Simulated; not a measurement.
# V2O5: what the settings do to the optical spectrum

Settings are changed, step by step, from a base run on V2O5.

Calculated with an electronic-structure code; DFT, PBEsol+U, plane-wave PAW, default files, scalar-relativistic, independent-particle optical response without local fields.

**1. The starting structure**

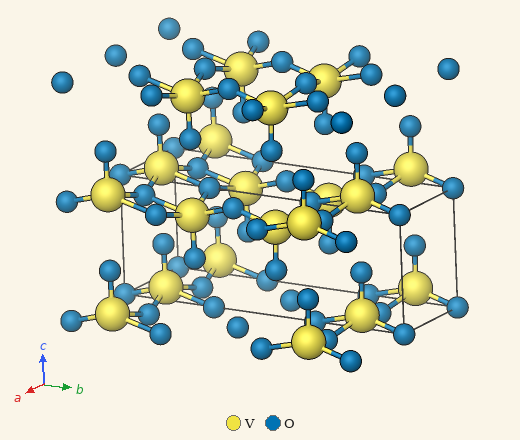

Start, viewed slightly off an axis; vanadium yellow, oxygen blue. 2×1×2 cells are drawn. Bonds to atoms that aren't drawn are left out. Some periodic images of atoms are drawn too.

**2. Spectrum**

The spectrum is a sum over vertical transitions between filled and empty bands at the fixed density, so many empty bands are needed.

input.yaml

```yaml
crystal:
  lattice:
    - [3.564, 0.0, 0.0]
    - [0.0, 11.512, 0.0]
    - [0.0, 0.0, 4.368]
  atoms:
    - { symbol: V, position: [0.5, 0.64882, 0.8917] }
    - { symbol: V, position: [0.5, 0.35118, 0.8917] }
    - { symbol: V, position: [0.0, 0.14882, 0.1083] }
    - { symbol: V, position: [0.0, 0.85118, 0.1083] }
    - { symbol: O, position: [0.5, 0.5, 0.001] }
    - { symbol: O, position: [0.0, 0.0, 0.999] }
    - { symbol: O, position: [0.5, 0.8189, 0.003] }
    - { symbol: O, position: [0.5, 0.1811, 0.003] }
    - { symbol: O, position: [0.0, 0.3189, 0.997] }
    - { symbol: O, position: [0.0, 0.6811, 0.997] }
    - { symbol: O, position: [0.5, 0.6457, 0.531] }
    - { symbol: O, position: [0.5, 0.3543, 0.531] }
    - { symbol: O, position: [0.0, 0.1457, 0.469] }
    - { symbol: O, position: [0.0, 0.8543, 0.469] }
kpoints:
  mp_grid: { grid: [6, 2, 5] }
scf:
  occupations: { method: gaussian, width: 0.02 }
hamiltonian:
  xc: pbesol
  pseudopotentials: { kind: paw }
  hubbard: [{ species: V, l: d, u_eff: 3.25 }]
output:
  optics:
    e_range: [0, 12]
    de: 0.05
    sigma: 0.1
    nscf_kmesh: { grid: [6, 2, 6] }
    bands: { spectra_wanted_up_to: 12 }
```

Run with:

```bash
dft run input.yaml --threads 8 --pin off --max-ram 16384MiB --backend cpu --events-out ev --progress --plain --runs-dir out
```

Numbers of over 12 decimals in the logs are rounded to 6 here.

Log:

```text
[...]
Crystal: 14 atoms, lattice volume = 179.214 Å³
Basis set: ecut = 420 eV, 3495 PW (Γ)
Bands: 70, of which v1, the nominal top of the filled ones, is band 56 counted from 1 (55 counted from 0)
[...]
Space group: Pmmn (ITA 59), of the structure as read, at distance tolerance 5.6e-5 Å
k-points: 24 of 60
[...]
preconditioner: auto → Resta (q_TF=auto, 2.523 Å⁻¹)  ε∞=7.8  [insulator: Δε(μ)=1.669 eV  Ē_g=9.525 eV  σ=0.020 eV  W_gap=1.00  n_scr=48 (ndim 8)  ℏωp=24.8 eV  f_vac=0.083  D(μ)=0.00/eV (n_scr^D=0)  ε∞_Penn≈7.8]
[...]
SCF 1 converged in 18 iterations: F = -17142.437823 eV  dr2 = 7.86e-12
[...]
SCF converged after 18 iterations
Free energy (F): -17142.437823 eV
[...]
Fermi energy:    5.298195 eV
[...]
(head of the table of spectra)
# eps_inf(xx yy zz) = 5.651682 6.362698 6.240735
# eps_inf_bands = all
# eps_inf_summed_bands(xx yy zz) = 5.353590 6.078396 5.984893
# eps_inf_completed(xx yy zz) = 5.651682 6.362698 6.240735
# k_sum = mesh_cells
# eps2_relative_error = 0.0018
# eps_inf_relative_error = 0.0042
# f_sum_n_eff(xx yy zz) = 41.734325 42.927217 45.538477 of n_electrons = 112.000000
# f_sum_n_eff_momentum_only(xx yy zz) = 34.846531 35.655553 36.842215
# n_bands = 99
# n_bands_set_by = photon_energy
# valid_up_to_ev = 17.914759
# evaluated_top_ev = 84.200000
# all_electron_strengths = true
# band_completion = completed
# lanczos_steps = 25
# wanted_up_to_ev = 12.000000
# change_inside_cells = 0.0050 (estimated)
```

Elapsed: 93 s, on 8 threads of Arm Neoverse V1, shared host; peak memory 3.1 GiB.

This step gave:

```
electronic dielectric constant ε∞, mean over x, y and z (by symmetry where fewer were run)                                                          : 6.085
absorption onset, first axis (α over 10⁴ cm⁻¹, or the direct gap if that lies higher)                                                               : 2.591 eV
main peak of Im epsilon, first axis                                                                                                                 : 3.025 eV
photocurrent from vertical transitions in a film 500 nm thick on a perfect mirror (two passes), AM1.5G, no front reflection, all carriers collected : 5.871 mA/cm²
least direct gap on the mesh                                                                                                                        : 2.436 eV
bands summed                                                                                                                                        : 99
spectra valid up to                                                                                                                                 : 17.91 eV
program's estimate of the k-sum error in Im epsilon                                                                                                 : 0.18 %
electrons in the f-sum                                                                                                                              : 41.73
```

The Im ε has structure finer than the step of the table below, so its rows give means over 0.5 eV, whole bins alone (the curve runs from 0 to 10 eV). Peaks (eV: height): E ∥ x 3.00: 10.4, 4.15: 10.0, 5.45: 7.00, 8.30: 4.63; E ∥ y 2.90: 13.3, 4.10: 11.0, 6.55: 5.86; E ∥ z 4.00: 10.0, 6.15: 11.7.

The Im ε by photon energy; means over each step:

| photon energy (eV) | E ∥ x | E ∥ y | E ∥ z |
| --- | --- | --- | --- |
| 2.0 | 0 | 0 | 0 |
| 2.5 | 0.303 | 1.12 | 0.0912 |
| 3.0 | 6.91 | 9.46 | 0.476 |
| 3.5 | 2.21 | 3.95 | 1.98 |
| 4.0 | 6.65 | 9.74 | 8.62 |
| 4.5 | 6.99 | 6.83 | 5.59 |
| 5.0 | 4.33 | 4.06 | 5.54 |
| 5.5 | 6.31 | 3.81 | 8.36 |
| 6.0 | 4.85 | 4.25 | 10.8 |
| 6.5 | 4.86 | 5.58 | 10.3 |
| 7.0 | 4.31 | 5.33 | 9.55 |
| 7.5 | 3.83 | 5.01 | 7.61 |
| 8.0 | 3.12 | 4.52 | 6.15 |
| 8.5 | 2.86 | 2.34 | 2.58 |
| 9.0 | 1.41 | 1.24 | 1.77 |
| 9.5 | 0.871 | 0.999 | 1.17 |

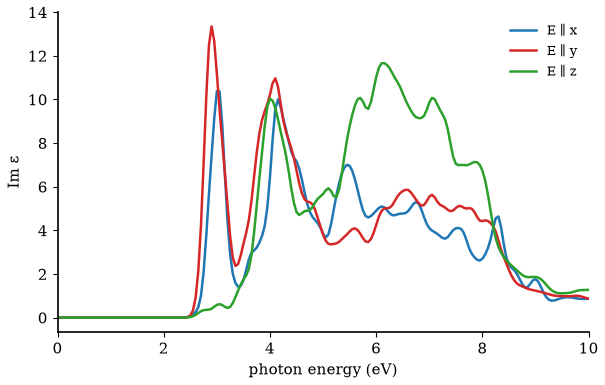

Im ε against photon energy.

**3. Functional r2SCAN**

r2SCAN is a meta-GGA; through the kinetic-energy density it tends to open gaps somewhat over a GGA.

This step: DFT, r2SCAN+U, plane-wave PAW, default files, scalar-relativistic, independent-particle optical response without local fields.

input.yaml, as its differences from that of step 2:

```diff
@@ -25,3 +25,3 @@
 hamiltonian:
-  xc: pbesol
+  xc: r2scan
   pseudopotentials: { kind: paw }
```

Log:

```text
[...]
Crystal: 14 atoms, lattice volume = 179.214 Å³
Basis set: ecut = 500 eV, 4559 PW (Γ), exchange–correlation on 108×360×128 points (64 copies of the dense FFT grid, shifted against one another)
Bands: 70, of which v1, the nominal top of the filled ones, is band 56 counted from 1 (55 counted from 0)
[...]
k-points: 24 of 60
[...]
SCF 1 converged in 17 iterations: F = -17348.790075 eV  dr2 = 7.83e-12
[...]
SCF converged after 17 iterations
Free energy (F): -17348.790075 eV
[...]
Fermi energy:    5.169189 eV
[...]
(head of the table of spectra)
# eps_inf(xx yy zz) = 5.043758 5.668973 5.724912
# eps_inf_bands = all
# eps_inf_summed_bands(xx yy zz) = 4.755940 5.393730 5.479174
# eps_inf_completed(xx yy zz) = 5.043758 5.668973 5.724912
# k_sum = mesh_cells
# eps2_relative_error = 0.0019
# eps_inf_relative_error = 0.0042
# f_sum_n_eff(xx yy zz) = 42.890271 44.136412 47.144690 of n_electrons = 112.000000
# f_sum_n_eff_momentum_only(xx yy zz) = 32.607434 33.394110 34.748517
# n_bands = 99
# n_bands_set_by = photon_energy
# valid_up_to_ev = 19.029805
# evaluated_top_ev = 88.300000
# all_electron_strengths = true
# band_completion = completed
# lanczos_steps = 20
# wanted_up_to_ev = 12.000000
# change_inside_cells = 0.0049 (estimated)
```

Elapsed: 2.3 min, on 8 threads; peak memory 3.5 GiB; 17 min of CPU time.

Read-outs, printed or worked out from the files:

```
electronic dielectric constant ε∞, mean over x, y and z (by symmetry where fewer were run)                                                          : 5.479
absorption onset, first axis (α over 10⁴ cm⁻¹, or the direct gap if that lies higher)                                                               : 2.974 eV
main peak of Im epsilon, first axis                                                                                                                 : 3.433 eV
photocurrent from vertical transitions in a film 500 nm thick on a perfect mirror (two passes), AM1.5G, no front reflection, all carriers collected : 2.448 mA/cm²
least direct gap on the mesh                                                                                                                        : 2.827 eV
spectra valid up to                                                                                                                                 : 19.03 eV
program's estimate of the k-sum error in Im epsilon                                                                                                 : 0.19 %
electrons in the f-sum                                                                                                                              : 42.89
```

The Im ε, E ∥ x has structure finer than the step of the table below, so its rows give means over 0.5 eV, whole bins alone (the curve runs from 0 to 10 eV). Peaks (eV: height): base run 3.00: 10.4, 4.15: 10.0, 5.45: 7.00, 8.30: 4.63; functional r2SCAN 3.45: 8.49, 4.50: 8.38, 5.75: 6.76, 7.15: 5.14, 8.65: 4.79.

The runs together, line E ∥ x. The Im ε, E ∥ x by photon energy; means over each step:

| photon energy (eV) | base run | functional r2SCAN |
| --- | --- | --- |
| 2.0 | 0 | 0 |
| 2.5 | 0.303 | 9.8e-5 |
| 3.0 | 6.91 | 0.971 |
| 3.5 | 2.21 | 5.56 |
| 4.0 | 6.65 | 2.66 |
| 4.5 | 6.99 | 7.17 |
| 5.0 | 4.33 | 5.55 |
| 5.5 | 6.31 | 4.66 |
| 6.0 | 4.85 | 5.35 |
| 6.5 | 4.86 | 4.55 |
| 7.0 | 4.31 | 4.79 |
| 7.5 | 3.83 | 3.72 |
| 8.0 | 3.12 | 3.51 |
| 8.5 | 2.86 | 3.77 |
| 9.0 | 1.41 | 1.87 |
| 9.5 | 0.871 | 1.11 |

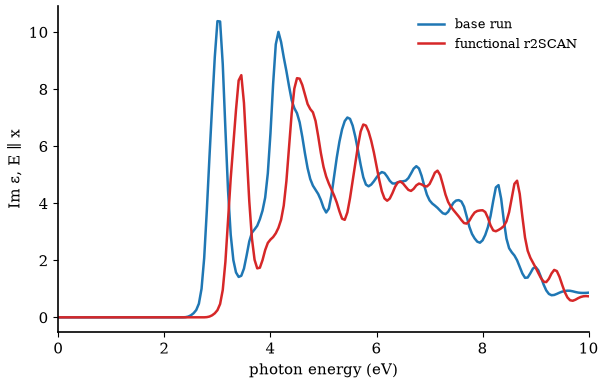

Im ε, E ∥ x, plotted against photon energy.

ε∞ goes from 6.09 to 5.48, the least direct gap goes from 2.44 to 2.83 eV, the onset goes from 2.59 to 2.97 eV and the main peak goes from 3.02 to 3.43 eV, at 1.5 times the base run's time.

**4. Functional LDA**

The cell stays as it is, so only the potential changes with the functional.

This step: DFT, LDA+U, plane-wave PAW, default files, scalar-relativistic, independent-particle optical response without local fields.

input.yaml, as its differences from that of step 3:

```diff
@@ -25,3 +25,3 @@
 hamiltonian:
-  xc: r2scan
+  xc: lda
   pseudopotentials: { kind: paw }
```

Log:

```text
[...]
Crystal: 14 atoms, lattice volume = 179.214 Å³
Basis set: ecut = 420 eV, 3495 PW (Γ)
Bands: 70, of which v1, the nominal top of the filled ones, is band 56 counted from 1 (55 counted from 0)
[...]
k-points: 24 of 60
[...]
SCF 1 converged in 19 iterations: F = -16986.768217 eV  dr2 = 2.43e-13
[...]
SCF converged after 19 iterations
Free energy (F): -16986.768217 eV
[...]
Fermi energy:    4.996193 eV
[...]
(head of the table of spectra)
# eps_inf(xx yy zz) = 5.756094 6.487921 6.334939
# eps_inf_bands = all
# eps_inf_summed_bands(xx yy zz) = 5.466766 6.211237 6.087767
# eps_inf_completed(xx yy zz) = 5.756094 6.487921 6.334939
# k_sum = mesh_cells
# eps2_relative_error = 0.0018
# eps_inf_relative_error = 0.0043
# f_sum_n_eff(xx yy zz) = 42.266009 43.371007 46.023219 of n_electrons = 112.000000
# f_sum_n_eff_momentum_only(xx yy zz) = 35.515513 36.236216 37.455946
# n_bands = 100
# n_bands_set_by = photon_energy
# valid_up_to_ev = 18.141746
# evaluated_top_ev = 84.200000
# all_electron_strengths = true
# band_completion = completed
# lanczos_steps = 21
# wanted_up_to_ev = 12.000000
# change_inside_cells = 0.0049 (estimated)
```

Run time: 88 s. Hardware: 8 threads; peak memory 3.2 GiB.

Read-outs, printed or worked out from the files:

```
electronic dielectric constant ε∞, mean over x, y and z (by symmetry where fewer were run)                                                          : 6.193
absorption onset, first axis (α over 10⁴ cm⁻¹, or the direct gap if that lies higher)                                                               : 2.531 eV
main peak of Im epsilon, first axis                                                                                                                 : 2.962 eV
photocurrent from vertical transitions in a film 500 nm thick on a perfect mirror (two passes), AM1.5G, no front reflection, all carriers collected : 6.592 mA/cm²
least direct gap on the mesh                                                                                                                        : 2.371 eV
bands summed                                                                                                                                        : 100
spectra valid up to                                                                                                                                 : 18.14 eV
program's estimate of the k-sum error in Im epsilon                                                                                                 : 0.18 %
electrons in the f-sum                                                                                                                              : 42.27
```

The runs together, line E ∥ x. The Im ε, E ∥ x by photon energy; read off at these points:

| photon energy (eV) | base run | functional LDA |
| --- | --- | --- |
| 2.0 | 0 | 0 |
| 3.0 | 10.4 | 10.5 |
| 4.0 | 6.46 | 8.03 |
| 4.2 | 9.65 | 9.37 |
| 5.0 | 3.84 | 3.78 |
| 5.4 | 6.88 | 6.91 |
| 6.0 | 4.90 | 5.08 |
| 7.0 | 4.10 | 4.05 |
| 8.0 | 2.70 | 2.75 |
| 8.3 | 4.63 | 4.35 |
| 9.0 | 1.76 | 1.82 |
| 10.0 | 0.865 | - |

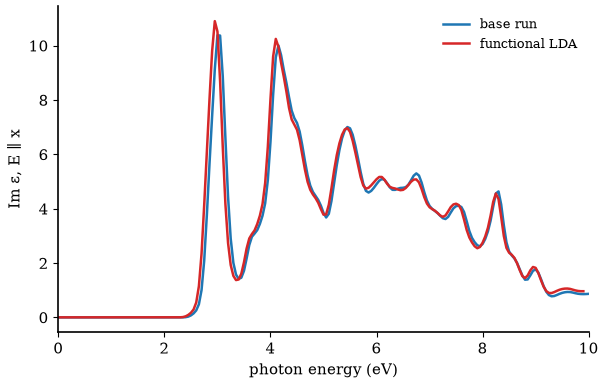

Im ε, E ∥ x, plotted against photon energy.

ε∞ goes from 6.09 to 6.19, the least direct gap goes from 2.44 to 2.37 eV, the onset goes from 2.59 to 2.53 eV and the main peak goes from 3.02 to 2.96 eV, at about the same cost.

**5. No Hubbard U**

The on-site term changes where the localised states lie.

This step: DFT, PBEsol, plane-wave PAW, default files, scalar-relativistic, independent-particle optical response without local fields.

input.yaml, as its differences from that of step 4:

```diff
@@ -23,7 +23,6 @@
 scf:
-  occupations: { method: gaussian, width: 0.02 }
+  occupations: { method: fixed }
 hamiltonian:
-  xc: lda
+  xc: pbesol
   pseudopotentials: { kind: paw }
-  hubbard: [{ species: V, l: d, u_eff: 3.25 }]
 output:
```

Log:

```text
[...]
Crystal: 14 atoms, lattice volume = 179.214 Å³
Basis set: ecut = 420 eV, 3495 PW (Γ)
Bands: 70, of which v1, the nominal top of the filled ones, is band 56 counted from 1 (55 counted from 0)
[...]
k-points: 24 of 60
[...]
SCF 1 converged in 15 iterations: F = -17156.488593 eV  dr2 = 8.86e-12
[...]
SCF converged after 15 iterations
Free energy (F): -17156.488593 eV
[...]
Fermi energy:    4.065681 eV
[...]
(head of the table of spectra)
# eps_inf(xx yy zz) = 6.198932 6.869345 6.326388
# eps_inf_bands = all
# eps_inf_summed_bands(xx yy zz) = 5.904335 6.587310 6.072713
# eps_inf_completed(xx yy zz) = 6.198932 6.869345 6.326388
# k_sum = mesh_cells
# eps2_relative_error = 0.0021
# eps_inf_relative_error = 0.0042
# f_sum_n_eff(xx yy zz) = 41.800589 42.886647 45.581983 of n_electrons = 112.000000
# f_sum_n_eff_momentum_only(xx yy zz) = 34.979329 35.678537 36.815028
# n_bands = 99
# n_bands_set_by = photon_energy
# valid_up_to_ev = 18.023685
# evaluated_top_ev = 83.800000
# all_electron_strengths = true
# band_completion = completed
# lanczos_steps = 20
# wanted_up_to_ev = 12.000000
# change_inside_cells = 0.0049 (estimated)
```

The job ended after 74 s (8 threads; peak memory 2.7 GiB).

This step gave:

- electronic dielectric constant ε∞, mean over x, y and z (by symmetry where fewer were run): 6.465
- absorption onset, first axis (α over 10⁴ cm⁻¹, or the direct gap if that lies higher): 2.214 eV
- main peak of Im epsilon, first axis: 2.653 eV
- photocurrent from vertical transitions in a film 500 nm thick on a perfect mirror (two passes), AM1.5G, no front reflection, all carriers collected: 11.01 mA/cm²
- least direct gap on the mesh: 2.046 eV
- bands summed: 99
- spectra valid up to: 18.02 eV
- program's estimate of the k-sum error in Im epsilon: 0.21 %
- electrons in the f-sum: 41.80

The Im ε, E ∥ x has structure finer than the step of the table below, so its rows give means over 0.5 eV, whole bins alone (the curve runs from 0 to 10 eV). Peaks (eV: height): base run 3.00: 10.4, 4.15: 10.0, 5.45: 7.00, 8.30: 4.63; no Hubbard U 2.65: 14.0, 4.05: 9.31, 5.45: 6.89, 8.15: 4.34.

The runs together, line E ∥ x. Table of Im ε, E ∥ x by photon energy; means over each step:

| photon energy (eV) | base run | no Hubbard U |
| --- | --- | --- |
| 1.5 | 0 | 0 |
| 2.0 | 0 | 0.0627 |
| 2.5 | 0.303 | 7.09 |
| 3.0 | 6.91 | 2.93 |
| 3.5 | 2.21 | 3.03 |
| 4.0 | 6.65 | 7.41 |
| 4.5 | 6.99 | 6.58 |
| 5.0 | 4.33 | 4.67 |
| 5.5 | 6.31 | 6.28 |
| 6.0 | 4.85 | 4.71 |
| 6.5 | 4.86 | 5.17 |
| 7.0 | 4.31 | 4.47 |
| 7.5 | 3.83 | 3.64 |
| 8.0 | 3.12 | 3.15 |
| 8.5 | 2.86 | 2.40 |
| 9.0 | 1.41 | 1.46 |
| 9.5 | 0.871 | 0.814 |

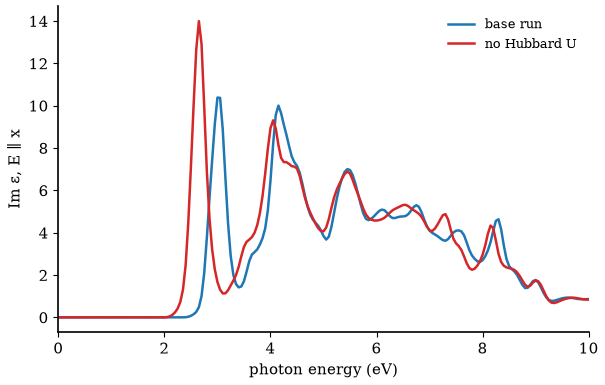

Im ε, E ∥ x against photon energy.

ε∞ goes from 6.09 to 6.46, the least direct gap goes from 2.44 to 2.05 eV, the onset goes from 2.59 to 2.21 eV and the main peak goes from 3.02 to 2.65 eV, in 79 % of the base run's time.

[end of part 1 of 2]

[Logs are printed without paths, hosts, clocks, repeated set-up lines and the standing remarks that a program may print on its own settings, such as how far it seeks lower states.]

[Hosts, paths, dates, database ids (printed as entryN), source tags and the programs' standing remarks are cut or masked in the printed files.]
